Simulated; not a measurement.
```cif
data_structure
_symmetry_space_group_name_H-M 'P 1'
_symmetry_Int_Tables_number 1
_cell_length_a 3.7070
_cell_length_b 3.7070
_cell_length_c 20.0491
_cell_angle_alpha 90.000
_cell_angle_beta 90.000
_cell_angle_gamma 120.000
_cell_volume 238.60
loop_
_atom_site_label
_atom_site_type_symbol
_atom_site_fract_x
_atom_site_fract_y
_atom_site_fract_z
_atom_site_occupancy
Se1 Se 0.66667 0.33333 0.19951 1
Pt1 Pt 0.00000 0.00000 0.26558 1
Se2 Se 0.33333 0.66667 0.33164 1
F1 F 0.83333 0.00000 0.47130 1
```

A point of a scan over the structure, not its minimum; not relaxed (largest force 0.5 eV/Å); PAW files of the earlier set (soft_1); spin-polarised.

Method: DFT PBE+D3(BJ), scalar-relativistic, plane waves, PAW.

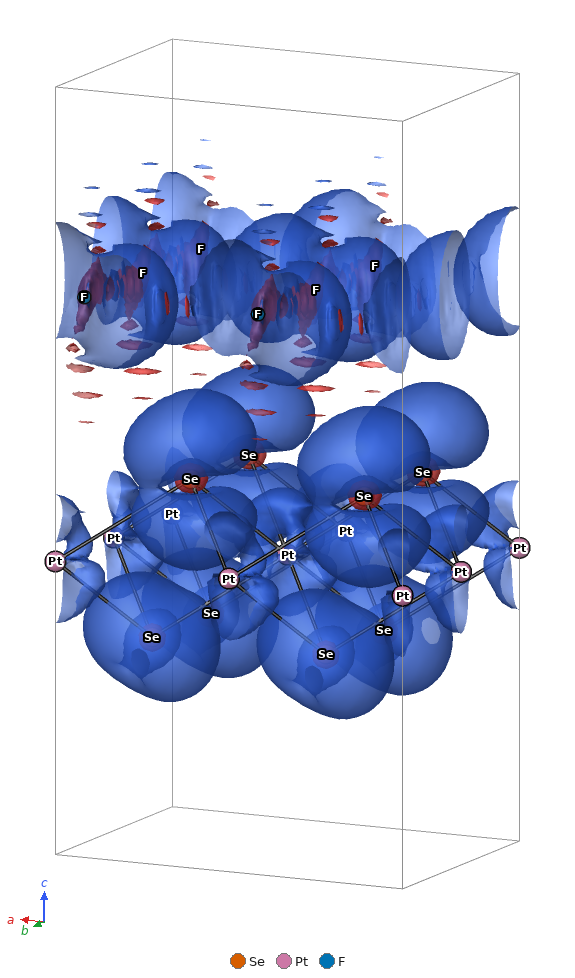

PtSe₂F (slab). Isosurfaces of the spin density (up minus down) at +0.005 (blue) and −0.005 e/Å³ (red), seen at an oblique angle. Sticks mark near contacts.

In a PAW calculation such maps are meaningful between the atoms, not at the nuclei.

Where is the spin, and how is it ordered?

Answer. The spin density sits on F: +0.8 μB in one cell of 4 atoms, with smaller moments on other sites: Se (up to +0.06 μB): a single local moment. The cell of the calculation (4 atoms) carries 1.0 μB of net spin moment.

Time and hardware: a run of the PBE+D3(BJ) single point behind this (4 atoms in its input) took 2.4 min (wall time) on one thread of Intel Xeon Platinum 8259CL (Skylake/Cascade Lake), with a peak memory of 0.82 GiB. Launch command: `dft run input.yaml --threads 1 --pin off --max-ram 3072MiB --backend cpu --events-out ev --progress --plain --runs-dir out`. The host was shared, and the program was a development build.
